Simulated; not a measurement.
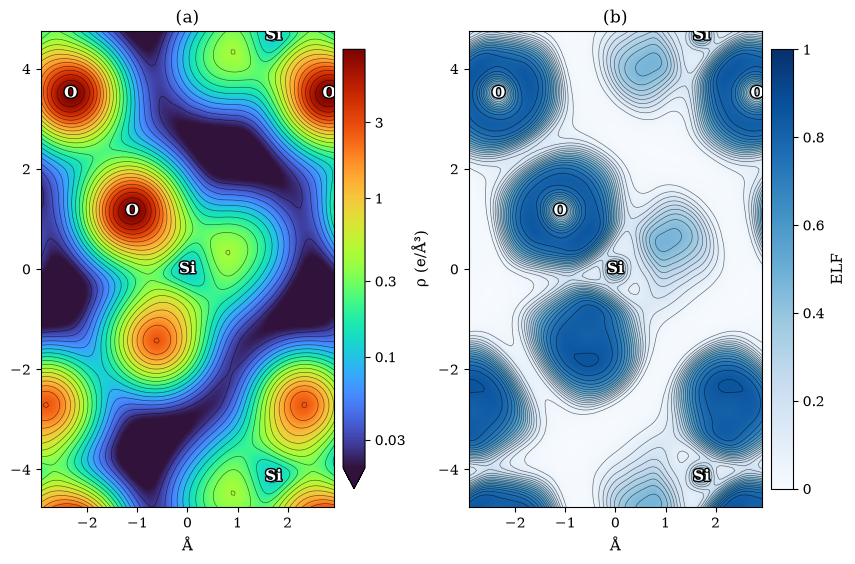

SiO2. (a) valence electron density; (b) electron localisation function on the (110) plane of the conventional cell.

Space group P3₁21; a point of a scan over the structure, not its minimum; not relaxed (largest force 1.2 eV/Å); PAW files of the earlier set (soft_1).

Level of theory: DFT PBEsol, scalar-relativistic, plane waves, PAW.

Core electrons are frozen (PAW), and the valence fields are smoothed inside the atomic spheres.

Input

```
crystal:
  lattice:
    - [5.0849772677, 0.0, 0.0]
    - [-2.5424886339, 4.4037194915, 0.0]
    - [0.0, 0.0, 5.1597264336]
  atoms:
    - { symbol: Si, position: [0.4705729289, 0.0, 0.3333333333] }
    - { symbol: Si, position: [0.0, 0.4705729289, 0.6666666667] }
    - { symbol: Si, position: [0.5294270711, 0.5294270711, 0.0] }
    - { symbol: O, position: [0.4126348346, 0.2666388283, 0.2142498562] }
    - { symbol: O, position: [0.7333611717, 0.1459960063, 0.5475831895] }
    - { symbol: O, position: [0.8540039937, 0.5873651654, 0.8809165228] }
    - { symbol: O, position: [0.2666388283, 0.4126348346, 0.7857501438] }
    - { symbol: O, position: [0.1459960063, 0.7333611717, 0.4524168105] }
    - { symbol: O, position: [0.5873651654, 0.8540039937, 0.1190834772] }
basis:
  ecutwfc: 520.0
kpoints:
  mp_grid: { grid: [6, 6, 6] }
hamiltonian:
  xc: pbesol
  pseudopotentials: { kind: paw, paw: { folder: soft_1 } }
scf:
  occupations: { method: gaussian, width: 0.05 }
output:
  forces: true
  stress: true
  eigenvalues: true
  write_density: true
  write_potential: true
  elf: true
  volumetric_format: npy
```

Run with:

```sh
dft run input.yaml --threads 2 --pin off --max-ram 4096MiB --backend cpu --events-out ev --progress --plain --runs-dir out
```

Below, planes, directions and counts refer to the conventional cell (a = 5.08 Å, b = 5.08 Å, c = 5.16 Å, α = 90.00°, β = 90.00°, γ = 120.00°).

What does the map show?

Answer. The section cuts through Si and O sites.
Atoms just off the plane (O, 0.5 Å away) can leave unmarked features too.
Si–O (1.60 Å): ρ at the midpoint is about 1.3 e/Å³; the ELF peaks at about 0.85 between the atoms, as expected for a polar covalent bond.
Between the atoms the lowest density in this plane is 0.008 e/Å³.
The ELF also peaks beside O, away from the bonds: lone-pair regions.

The PBEsol single point behind this (9 atoms in its input) needed 22 s (wall time) on 2 threads of Arm Neoverse N1, with a peak memory of 0.42 GiB. The host was shared with other jobs. The program was a development build.
